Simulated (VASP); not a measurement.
# A VASP study of TiO2 (Rutile) (rev-vdW-DF2): structure first, properties next, part 2 of 6

How well does rev-vdW-DF2 reproduce what experiment finds for TiO2 (Rutile)? The cell is relaxed first, and properties follow on it. The start is a cell from a database of measured crystal structures.

VASP 6.6.1, plane waves and PAW; the level of theory is named at each step.

So far, gap on the k-mesh (eV): step 2 (relaxing cell and atoms (rev-vdW-DF2)) 1.80. The relaxed cell has a = 4.614, c = 2.962 Å (conventional setting).

## (3) Second relaxation

Level of this step: rev-vdW-DF2; plane waves and PAW (Ti_sv, O) (VASP).

The basis stayed that of the start cell while the cell moved. A rerun from the cell reached resets it; the error of the finite cutoff stays.

INCAR reads:

```
SYSTEM = TiO2
PREC = Accurate
ENCUT = 520
EDIFF = 1E-06
NELM = 100
ISMEAR = 0
SIGMA = 0.05
LREAL = .FALSE.
ALGO = Normal
GGA = MK
AGGAC = 0
LUSE_VDW = .TRUE.
PARAM1 = 0.1234
PARAM2 = 0.711357
ZAB_VDW = -1.8867
LASPH = .TRUE.
NBANDS = 30
LORBIT = 11
LWAVE = .FALSE.
LCHARG = .FALSE.
KPAR = 4
IBRION = 2
NSW = 60
ISIF = 3
EDIFFG = -0.01
```

POSCAR reads:

```
TiO2
1.0
    4.6139317560      0.0000000000      0.0000000000
    0.0000000000      4.6139317560      0.0000000000
    0.0000000000      0.0000000000      2.9622701788
Ti O
2 4
Direct
    0.0000000000      0.0000000000      0.0000000000
    0.5000000000      0.5000000000      0.5000000000
    0.3043126876      0.3043126876      0.0000000000
    0.1956873124      0.8043126876      0.5000000000
    0.6956873124      0.6956873124      0.0000000000
    0.8043126876      0.1956873124      0.5000000000
```

KPOINTS reads:

```
Automatic mesh
0
Gamma
4 4 7
0 0 0
```

Potentials, in the order of the species: Ti_sv and O (PBE family, release 64).

Started as:

```
mpirun -np 4 vasp_std
```

The log of the run:

```text
[banner, memory and clock lines left out]
running    4 mpi-ranks, on    1 nodes
 distrk:  each k-point on    1 cores,    4 groups
 distr:  one band on    1 cores,    1 groups

 POSCAR found type information on POSCAR TiO
 POSCAR found :  2 types and       6 ions
 [... a notice as in an earlier step ...]

 [... a notice as in an earlier step ...]

 LDA part: xc-table for (Slater+PW92), standard interpolation
 POSCAR, INCAR and KPOINTS ok, starting setup
 FFT: planning ... GRIDC
 FFT: planning ... GRID_SOFT
 FFT: planning ... GRID
 WAVECAR not read
 entering main loop
       N       E                     dE             d eps       ncg     rms          rms(c)
DAV:   1     0.680425180619E+03    0.68043E+03   -0.24785E+04  1440   0.188E+03
DAV:   2     0.460835943806E+02   -0.63434E+03   -0.60315E+03  1590   0.552E+02
DAV:   3    -0.564372252758E+02   -0.10252E+03   -0.10099E+03  2126   0.205E+02
DAV:   4    -0.611580856392E+02   -0.47209E+01   -0.47143E+01  1996   0.441E+01
DAV:   5    -0.613500164304E+02   -0.19193E+00   -0.19189E+00  1976   0.737E+00    0.312E+01
DAV:   6    -0.443806657728E+02    0.16969E+02   -0.10520E+02  1728   0.970E+01    0.120E+01
DAV:   7    -0.439959407491E+02    0.38473E+00   -0.16417E+01  1712   0.338E+01    0.818E+00
DAV:   8    -0.437674617826E+02    0.22848E+00   -0.30523E+00  1656   0.170E+01    0.343E+00
DAV:   9    -0.437024992559E+02    0.64963E-01   -0.61227E-01  2024   0.676E+00    0.110E+00
DAV:  10    -0.437098692564E+02   -0.73700E-02   -0.67155E-02  1750   0.214E+00    0.410E-01
DAV:  11    -0.437071318312E+02    0.27374E-02   -0.15964E-02  1930   0.836E-01    0.783E-02
DAV:  12    -0.437071379459E+02   -0.61147E-05   -0.14796E-03  1690   0.386E-01    0.652E-02
DAV:  13    -0.437070922902E+02    0.45656E-04   -0.24002E-04  1722   0.161E-01    0.733E-03
DAV:  14    -0.437070956852E+02   -0.33950E-05   -0.14758E-05  1816   0.292E-02    0.117E-02
DAV:  15    -0.437070940561E+02    0.16290E-05   -0.90497E-06  1676   0.306E-02    0.137E-03
DAV:  16    -0.437070940476E+02    0.85774E-08   -0.41192E-07   786   0.711E-03
   1 F= -.43707094E+02 E0= -.43707094E+02  d E =-.437071E+02
 curvature:   0.00 expect dE= 0.000E+00 dE for cont linesearch  0.000E+00
 trial: gam= 0.00000 g(F)=  0.438E-05 g(S)=  0.561E-04 ort = 0.000E+00 (trialstep = 0.100E+01)
 search vector abs. value=  0.605E-04
 reached required accuracy - stopping structural energy minimisation
```

Run time: 39 s. Hardware: 4 MPI ranks of AMD EPYC 9R45, shared host; peak memory 1.5 GiB; 2.3 min of CPU time.

Parts of OUTCAR (step 3):

```text
  LATTYP: Found a simple tetragonal cell.
 ALAT       =     4.6139317560
 C/A-ratio  =     0.6420273067

 Found     24 irreducible k-points:

   ENCUT  =  520.0 eV  38.22 Ry    6.18 a.u.   8.58  8.58  5.51*2*pi/ulx,y,z

   NELECT =      48.0000    total number of electrons

 E-fermi :   4.8466

 k-point     1 :       0.0000    0.0000    0.0000
  band No.  band energies     occupation
    ...
     20       2.6277      2.00000
     21       3.8936      2.00000
     22       4.1367      2.00000
     23       4.1367      2.00000
     24       4.5927      2.00000
     25       6.3938      0.00000
     26       6.6772      0.00000
     27       6.9248      0.00000
     28       7.0236      0.00000
     29       7.0236      0.00000
    ...

 k-point     2 :       0.2500    0.0000    0.0000
  band No.  band energies     occupation
    ...
     20       2.6712      2.00000
     21       3.1603      2.00000
     22       3.5373      2.00000
     23       3.7770      2.00000
     24       4.3641      2.00000
     25       6.6832      0.00000
     26       6.9979      0.00000
     27       7.2465      0.00000
     28       7.3161      0.00000
     29       7.3269      0.00000
    ...

Total vdW correction in eV:      8.0790786

  Total        0.0507234      0.0507234     -0.0428639     -0.0000000      0.0000000      0.0000000
  in kB        1.2887008      1.2887008     -1.0890196     -0.0000000      0.0000000      0.0000000
  external PRESSURE =       0.4961273 kB  Pullay stress =       0.0000000 kB

  energy-cutoff  :      520.00
  volume of cell :       63.06
      direct lattice vectors                 reciprocal lattice vectors
     4.613931756  0.000000000  0.000000000     0.216734892  0.000000000  0.000000000
     0.000000000  4.613931756  0.000000000     0.000000000  0.216734892  0.000000000
     0.000000000  0.000000000  2.962270179     0.000000000  0.000000000  0.337578931

 POSITION                                       TOTAL-FORCE (eV/Angst)
 -----------------------------------------------------------------------------------
      0.00000      0.00000      0.00000         0.000000     -0.000000      0.000000
      2.30697      2.30697      1.48114         0.000000     -0.000000      0.000000
      1.40408      1.40408      0.00000        -0.003369     -0.003369     -0.000000
      0.90289      3.71104      1.48114         0.003369     -0.003369      0.000000
      3.20985      3.20985      0.00000         0.003369      0.003369      0.000000
      3.71104      0.90289      1.48114        -0.003369      0.003369      0.000000
 -----------------------------------------------------------------------------------
    total drift:                                0.000000      0.000000     -0.000000

  FREE ENERGIE OF THE ION-ELECTRON SYSTEM (eV)
  ---------------------------------------------------
  free  energy   TOTEN  =       -43.7070940476 eV

  energy  without entropy=      -43.7070940476  energy(sigma->0) =      -43.70709405

Total vdW correction in eV:      8.0790749

 total charge
# of ion       s       p       d       tot
------------------------------------------
    1        2.217   6.295   1.710  10.222
    2        2.217   6.295   1.710  10.222
    3        1.566   3.491   0.000   5.057
    4        1.566   3.491   0.000   5.057
    5        1.566   3.491   0.000   5.057
    6        1.566   3.491   0.000   5.057
--------------------------------------------------
tot         10.699  26.555   3.421  40.675

[... 6 parts as in an earlier step ...]

[... 6 further parts left out ...]
```

Little changed from the start: no atom moved by 0.005 Å and no cell edge by 0.1 %.

Numbers from this step:

```yaml
fermi_energy: 4.847 eV
pressure: 0.04961 GPa
scf_cycles_over_all_ionic_steps: 16
```

It ends with a largest force of 0.005 eV/Å and a pressure of 0.05 GPa. The volume moved by under 0.01 %: the run met its threshold at the first step.

## (4) Density, ELF and potential (rev-vdW-DF2)

A single point on the relaxed cell gives a clean self-consistent state, with density, ELF and potential written out.

Edit INCAR of step 3 so:

```diff
@@ -19,7 +19,5 @@
 LWAVE = .FALSE.
-LCHARG = .FALSE.
-KPAR = 4
-IBRION = 2
-NSW = 60
-ISIF = 3
-EDIFFG = -0.01
+LCHARG = .TRUE.
+ISIF = 2
+LELF = .TRUE.
+LVHAR = .TRUE.
```

POSCAR is that of step 3.

KPOINTS is that of step 3.

Started as:

```
mpirun -np 4 vasp_std
```

The log of the run:

```text
[banner, memory and clock lines left out]
running    4 mpi-ranks, on    1 nodes
 distrk:  each k-point on    4 cores,    1 groups
 distr:  one band on    1 cores,    4 groups

 POSCAR found type information on POSCAR TiO
 POSCAR found :  2 types and       6 ions
 [... a notice as in an earlier step ...]

 [... a notice as in an earlier step ...]

 LDA part: xc-table for (Slater+PW92), standard interpolation
|                                                                             |
|           W    W    AA    RRRRR   N    N  II  N    N   GGGG   !!!           |
|           W    W   A  A   R    R  NN   N  II  NN   N  G    G  !!!           |
|           W    W  A    A  R    R  N N  N  II  N N  N  G       !!!           |
|           W WW W  AAAAAA  RRRRR   N  N N  II  N  N N  G  GGG   !            |
|           WW  WW  A    A  R   R   N   NN  II  N   NN  G    G                |
|           W    W  A    A  R    R  N    N  II  N    N   GGGG   !!!           |
|                                                                             |
|     The number of bands has been changed from the values supplied in        |
|     The orbitals not found in the WAVECAR file will be initialized with     |
|     random numbers, which is usually adequate. For correlated               |
|     calculations, however, you should redo the groundstate calculation.     |
|     I found NBANDS = 30. Now, NBANDS = 32.                                  |
|                                                                             |

 POSCAR, INCAR and KPOINTS ok, starting setup
 FFT: planning ... GRIDC
 FFT: planning ... GRID_SOFT
 FFT: planning ... GRID
 WAVECAR not read
 entering main loop
       N       E                     dE             d eps       ncg     rms          rms(c)
DAV:   1     0.657341898454E+03    0.65734E+03   -0.24412E+04  1536   0.178E+03
DAV:   2     0.391234183347E+02   -0.61822E+03   -0.57601E+03  1680   0.520E+02
DAV:   3    -0.569095871278E+02   -0.96033E+02   -0.93823E+02  2208   0.192E+02
DAV:   4    -0.611858217809E+02   -0.42762E+01   -0.42689E+01  2240   0.391E+01
DAV:   5    -0.613508995730E+02   -0.16508E+00   -0.16507E+00  2008   0.620E+00    0.312E+01
DAV:   6    -0.443006426213E+02    0.17050E+02   -0.90397E+01  1992   0.910E+01    0.117E+01
DAV:   7    -0.440468874524E+02    0.25376E+00   -0.15054E+01  1936   0.337E+01    0.880E+00
DAV:   8    -0.437224515206E+02    0.32444E+00   -0.80906E-01  1992   0.918E+00    0.479E+00
DAV:   9    -0.437597734412E+02   -0.37322E-01   -0.70288E-01  2048   0.777E+00    0.229E+00
DAV:  10    -0.437212638749E+02    0.38510E-01   -0.39649E-01  2040   0.675E+00    0.978E-01
DAV:  11    -0.437069220794E+02    0.14342E-01   -0.46017E-02  2144   0.158E+00    0.112E-01
DAV:  12    -0.437071674052E+02   -0.24533E-03   -0.30398E-03  1744   0.367E-01    0.962E-02
DAV:  13    -0.437071354739E+02    0.31931E-04   -0.71715E-04  2072   0.289E-01    0.582E-02
DAV:  14    -0.437070990513E+02    0.36423E-04   -0.24529E-04  2064   0.141E-01    0.198E-02
DAV:  15    -0.437070938843E+02    0.51671E-05   -0.21756E-05  2024   0.508E-02    0.411E-03
DAV:  16    -0.437070941016E+02   -0.21729E-06   -0.27222E-06  1608   0.123E-02
   1 F= -.43707094E+02 E0= -.43707094E+02  d E =-.701026E-29
```

Wall time 19 s (4 MPI ranks); peak memory 0.85 GiB.

OUTCAR, selected parts (step 4):

```text
 Found     24 irreducible k-points:

   k-points           NKPTS =     24   k-points in BZ     NKDIM =     24   number of bands    NBANDS=     32

   NELECT =      48.0000    total number of electrons

 E-fermi :   4.9765

 k-point     1 :       0.0000    0.0000    0.0000
  band No.  band energies     occupation
    ...
     20       2.6279      2.00000
     21       3.8938      2.00000
     22       4.1370      2.00000
     23       4.1370      2.00000
     24       4.5930      2.00000
     25       6.3937      0.00000
     26       6.6771      0.00000
     27       6.9247      0.00000
     28       7.0235      0.00000
     29       7.0235      0.00000
    ...

 k-point     2 :       0.2500    0.0000    0.0000
  band No.  band energies     occupation
    ...
     20       2.6714      2.00000
     21       3.1605      2.00000
     22       3.5375      2.00000
     23       3.7772      2.00000
     24       4.3643      2.00000
     25       6.6831      0.00000
     26       6.9978      0.00000
     27       7.2464      0.00000
     28       7.3160      0.00000
     29       7.3269      0.00000
    ...

Total vdW correction in eV:      8.0790336

  Total        0.0482863      0.0482863     -0.0463490     -0.0000000      0.0000000      0.0000000
  in kB        1.2267812      1.2267812     -1.1775629     -0.0000000      0.0000000      0.0000000
  external PRESSURE =       0.4253331 kB  Pullay stress =       0.0000000 kB

 POSITION                                       TOTAL-FORCE (eV/Angst)
 -----------------------------------------------------------------------------------
      0.00000      0.00000      0.00000         0.000000     -0.000000     -0.000000
      2.30697      2.30697      1.48114         0.000000     -0.000000     -0.000000
      1.40408      1.40408      0.00000        -0.003425     -0.003425      0.000000
      0.90289      3.71104      1.48114         0.003425     -0.003425     -0.000000
      3.20985      3.20985      0.00000         0.003425      0.003425     -0.000000
      3.71104      0.90289      1.48114        -0.003425      0.003425     -0.000000
 -----------------------------------------------------------------------------------
    total drift:                                0.000000      0.000000     -0.000000

  FREE ENERGIE OF THE ION-ELECTRON SYSTEM (eV)
  ---------------------------------------------------
  free  energy   TOTEN  =       -43.7070941016 eV

  energy  without entropy=      -43.7070941016  energy(sigma->0) =      -43.70709410

Total vdW correction in eV:      8.0790980

 total charge
# of ion       s       p       d       tot
------------------------------------------
    1        2.217   6.295   1.711  10.223
    2        2.217   6.295   1.711  10.223
    3        1.566   3.491   0.000   5.057
    4        1.566   3.491   0.000   5.057
    5        1.566   3.491   0.000   5.057
    6        1.566   3.491   0.000   5.057
--------------------------------------------------
tot         10.699  26.555   3.421  40.675

[... 8 parts as in an earlier step ...]

[... 5 further parts left out ...]
```

Numbers from this step:

```yaml
scf_cycles: 16
bands: 32
fermi_energy: 4.976 eV
pressure: 0.04253 GPa
```

Valence electrons inside each PAW sphere by angular momentum. Sphere charges, by row:

| atom | s (e) | p (e) | d (e) | tot (e) |
| --- | --- | --- | --- | --- |
| Ti1 | 2.217 | 6.295 | 1.711 | 10.22 |
| Ti2 | 2.217 | 6.295 | 1.711 | 10.22 |
| O3 | 1.566 | 3.491 | 0 | 5.057 |
| O4 | 1.566 | 3.491 | 0 | 5.057 |
| O5 | 1.566 | 3.491 | 0 | 5.057 |
| O6 | 1.566 | 3.491 | 0 | 5.057 |

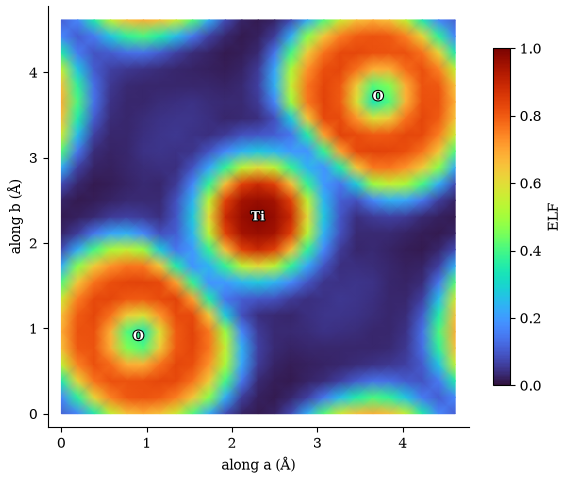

ELF in the ab plane at fractional z = 0.000, with atoms of Ti and O within 0.2 Å of it. It is the smooth field of the valence electrons, not physical close to the nuclei. The map starts off the cell's origin, so that atoms lie inside it.

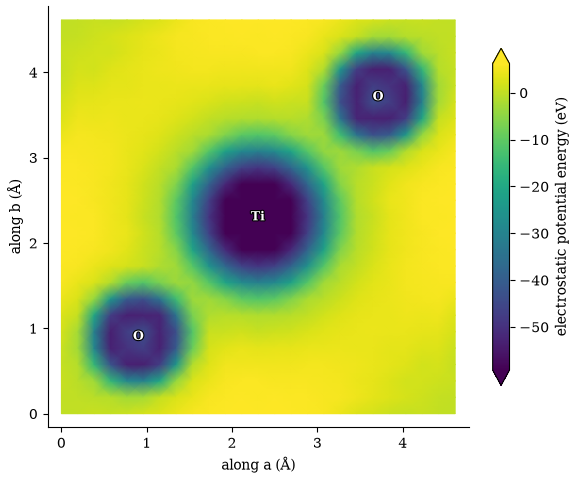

Electrostatic potential energy in the ab plane at fractional z = 0.000, with atoms of Ti and O within 0.2 Å of it. With pseudopotentials it is smooth inside the atoms' cores, unlike the true potential. The map starts off the cell's origin, so that atoms lie inside it.

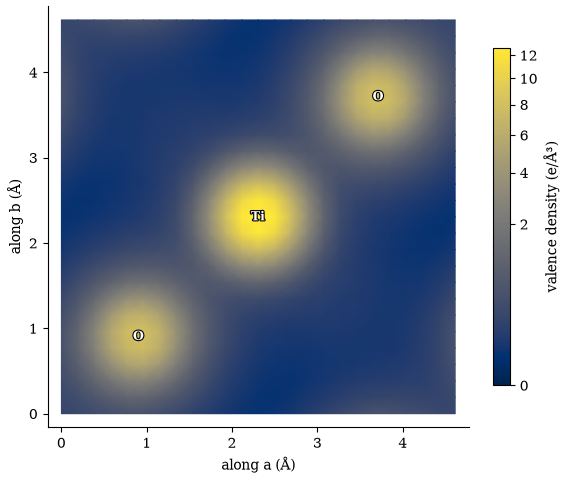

Valence density in the ab plane at fractional z = 0.000, with atoms of Ti and O within 0.2 Å of it. It is the smooth field of the valence electrons, not physical close to the nuclei. The map starts off the cell's origin, so that atoms lie inside it. The colour scale is stretched toward low values.

In this run the pressure is 0.04 GPa, small enough to go on.

[end of part 2 of 6]

[Lines on the potential files, build, host, timing and source positions are cut from VASP's logs without a mark.]

[Logs are printed without paths, hosts, clocks, repeated set-up lines and the standing remarks that a program may print on its own settings, such as how far it seeks lower states.]

[Hosts, paths, dates, database ids (printed as entryN), source tags and the programs' standing remarks are cut or masked in the printed files.]

[A measured line is paired with the nearest computed mode of its activity, which favours agreement.]

[In band tables of VASP the shares of atoms and orbitals are scaled to a sum of 1 inside the atoms' spheres.]
